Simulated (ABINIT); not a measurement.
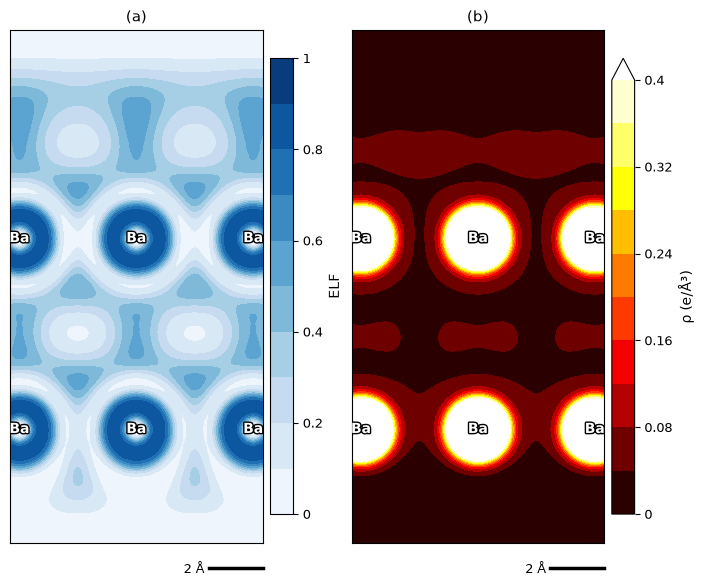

Ba (slab). (a) ELF; (b) valence electron density on the (010) plane of the calculation cell, a cut from vacuum to vacuum.

Theory: Kohn-Sham DFT of a periodic cell, PBE, SG15 NC PBE v1.2 (ABINIT 10.8.3).

The density is the valence pseudo-density of a pseudopotential calculation; it isn't the true density close to the nuclei.

```
Ba
1.0
     4.33013    0.00000    0.00000
    -1.44338    4.08248    0.00000
     0.00000    0.00000   25.60660
Ba
4
Direct
  0.50000 0.50000 0.29289
  0.00000 0.00000 0.43096
  0.50000 0.50000 0.56904
  0.00000 0.00000 0.70711
```

**Interpret the plot.**

- The plane passes through Ba nuclei.
- Ba–Ba (4.33 Å): ρ is about 0.04 e/Å³ halfway; the ELF is about 0.15 at the midpoint; no shared electron pair shows on this line.
- The density dies away to nearly zero in the vacuum.
- The features right at Ba lie inside the core regions, where the map follows smoothed inner orbitals and isn't to be read closely.

Cost: the PBE single point behind this (4 atoms in its input) needed 2.6 min of wall time on 4 MPI ranks of AMD EPYC 9R45 (Zen 5). Command: `mpirun --bind-to none -np 4 abinit run.abi > log 2>&1`. The host was shared, so the time is rough.
